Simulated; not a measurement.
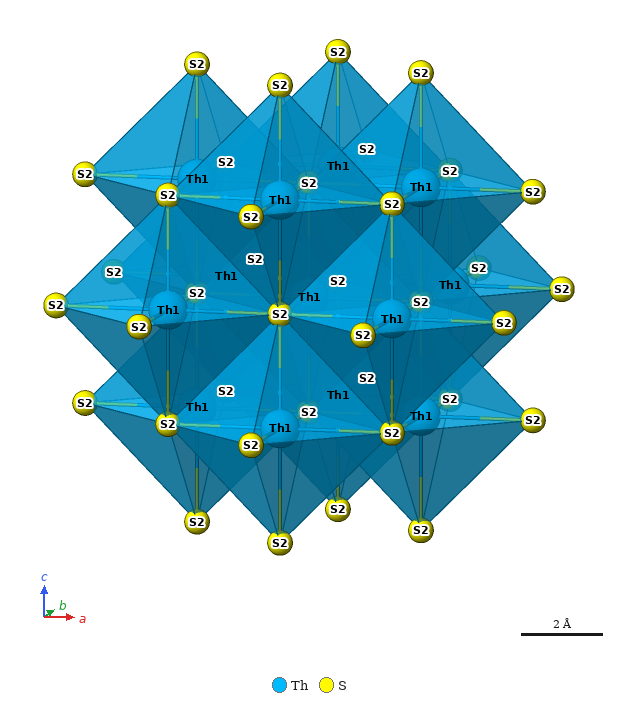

**Figure 1.** The structure (polyhedral view of the cell 4 times as large as that of the calculation, set on its symmetry axes, seen slightly off an axis; polyhedra are completed across the faces of the cell; atoms are numbered from 1 in the order of the input).

## ThS: a failed or faulty run and its cure

System: ThS (2 atoms in the cell).
Method of run 1: DFT, LDA, all-electron LAPW, scalar-relativistic.

The structure derives from a Materials Project entry. Text and figures count atoms from 1; the logs count them from 0 in places.

**Input file, run 1**
```yaml
crystal:
  lattice:
    - [0.0, 2.8613279742, 2.8613279742]
    - [2.8613279742, 0.0, 2.8613279742]
    - [2.8613279742, 2.8613279742, 0.0]
  atoms:
    - { symbol: Th, position: [0.5, 0.5, 0.5] }
    - { symbol: S, position: [0.0, 0.0, 0.0] }
kpoints:
  mp_grid: { grid: [10, 10, 10] }
scf:
  occupations: { method: fermi_dirac, width: 0.05 }
hamiltonian:
  xc: lda
  pseudopotentials:
    kind: all_electron
    lapw: { basis_error: 0.00025, muffin_tin_radii: { S: 1.602, Th: 1.602 } }
output:
  forces: true
  stress: true
  eigenvalues: true
```

Hardware: 1 CPU thread, shared host.

**Output (run 1)**
```
Error: `kind: all_electron` solves this crystal on LAPW (the input types lapw, or this build lists no dataset of some species for it), and no LAPW basis is found for it: the given muffin-tin radii of S and Th, or the smallest supported ones, add up to 3.204 Å, and 2.861 Å are free between these atoms; give smaller radii, or leave one out; where each species has a listed dataset, leave lapw and dirac_shells out and run without spin–orbit coupling, or set another kind (and leave the keys of all_electron out)
```

Q: What went wrong, and how is the input to be mended?

A: The program refused the input: “`kind: all_electron` solves this crystal on LAPW (the input types lapw, or this build lists no dataset of some species for it), and no LAPW basis is found for it: the given muffin-tin radii of S and Th, or the smallest supported ones, add up to 3.204 Å, and 2.861 Å are free between these atoms; give smaller radii, or leave one out …”

A run of the same system that converges differs from this input as follows (lines with − go, lines with + come):
```diff
-    lapw: { basis_error: 0.00025, muffin_tin_radii: { S: 1.602, Th: 1.602 } }
+    lapw: { basis_error: 0.00025, muffin_tin_radii: { S: 0.858, Th: 0.858 } }
```

**Output, shortened to warnings, some set-up lines, iterations and results (run 2)**
```
Basis set: ecut = 948.1939298883315 eV, 3119 PW (Γ), exchange–correlation at level 2
Symmetry: 48 space group operations
k-points: 47 of 1000
Initial density: superposition of atomic densities (chi_scale 0.1, normalization cell, long waves kept (reshape's long-wave potential 0.00 eV rms))
[...]
SCF iter   1: F=—  HF=-729776.055610 eV  |F-HF|=—  |Δ(HF+E_count)|=         —  Δρ=2.41e-2  dr2=3.48e-1  ethr=4.57e-4  ⟨swp⟩=2.6  Hψ=13712  notcnv=0
SCF iter   2: F=—  HF=-729775.980751 eV  |F-HF|=—  |Δ(HF+E_count)|=   7.49e-2  Δρ=1.55e-2  dr2=1.58e-1  ethr=4.57e-4  ⟨swp⟩=2.0  Hψ=6159  notcnv=0
SCF iter   3: F=—  HF=-729775.933327 eV  |F-HF|=—  |Δ(HF+E_count)|=   4.74e-2  Δρ=4.21e-3  dr2=1.09e-2  ethr=1.43e-5  ⟨swp⟩=2.0  Hψ=10682  notcnv=0
SCF iter   4: F=—  HF=-729775.930247 eV  |F-HF|=—  |Δ(HF+E_count)|=         —  Δρ=1.27e-3  dr2=7.06e-4  ethr=1.43e-5  ⟨swp⟩=3.0  Hψ=6304  notcnv=0
SCF iter   5: F=—  HF=-729775.929925 eV  |F-HF|=—  |Δ(HF+E_count)|=   3.22e-4  Δρ=5.87e-4  dr2=1.94e-4  ethr=9.29e-7  ⟨swp⟩=2.0  Hψ=5810  notcnv=0
SCF iter   6: F=—  HF=-729775.929890 eV  |F-HF|=—  |Δ(HF+E_count)|=   3.57e-5  Δρ=2.26e-4  dr2=3.04e-5  ethr=2.55e-7  ⟨swp⟩=2.0  Hψ=5809  notcnv=0
SCF iter   7: F=—  HF=-729775.929885 eV  |F-HF|=—  |Δ(HF+E_count)|=   5.08e-6  Δρ=5.05e-5  dr2=1.05e-6  ethr=4.00e-8  ⟨swp⟩=2.5  Hψ=5843  notcnv=0
SCF iter   8: F=-729775.929885 eV  HF=-729775.929885 eV  |F-HF|=4.98e-8  |Δ(HF+E_count)|=   7.78e-8  Δρ=1.11e-5  dr2=5.59e-8  ethr=1.38e-9  ⟨swp⟩=2.8  Hψ=5856  notcnv=0
SCF 1 converged in 8 iterations: F = -729775.929885 eV  dr2 = 5.59e-8
SCF converged after 8 iterations
Free energy (F): -729775.929885 eV
Harris-Foulkes:  -729775.929885 eV  (|F-HF|=4.98e-8)
Internal energy: -729775.920039 eV  (E = F + TS)
E sigma→0 (E₀):  -729775.924962 eV
Entropy (-TS):   -0.009845 eV (-4.923 meV/atom)
Fermi energy:    18.646202 eV
--- Per-component energies (eV) ---
  E_band       = -22131.699198
  E_kinetic    = 869045.944257
  E_xc         = -12741.671555
  E_electrostatic = -1586080.192741  (all electrons and nuclei)
  E_smearing   = -0.009845  (= −TS)
  E_closure    = 0.000000  (closes the sum)
  E_atoms      = -729759.211419  (free atoms, spherical and without spin; not in F)
  Σ components = -729775.929885   (vs F -729775.929885, Δ=0.00e0)
  Basis errors (estimates in eV, not in F): energy 7.8e-5 per atom: plane waves 6.5e-5 (4.1e-5 summed), levels above the bands 2.1e-23, relativity 3.3e-7, radial functions 1.3e-5, core shells 1.5e-12; eigenvalues (radial functions only) 1.0e-6; not estimated: angular momenta, meshes, grids; target …
--- Forces (eV/Å), atoms counted from 1 ---
  atom   1  Th    -0.00000000    -0.00000000     0.00000000
  atom   2  S      0.00000000     0.00000000     0.00000000
  max |Σ_I F_I| component: 4.02e-29 eV/Å
--- Stress (GPa, compression-positive) ---
       -6.108796      -0.000000       0.000000
       -0.000000      -6.108796      -0.000000
        0.000000      -0.000000      -6.108796
  P = ⅓ Tr σ = -6.1088 GPa (-61.088 kbar)
```

**The two runs side by side**

```csv
quantity,run 1,run 2
outcome,refused,converged
free energy per atom (eV),–,−364887.9649
pressure (GPa),–,−6.11
volume per atom (Å³),–,23.43
largest force (eV/Å),–,0.000
SCF iterations,–,8
irreducible k-points,–,47
plane waves at Γ,–,3119
```

Notes on run 2: Spin–orbit coupling is left out, which matters for Th. The cell is under a tension of 6.1 GPa at this level, so it is not at its volume of zero pressure.
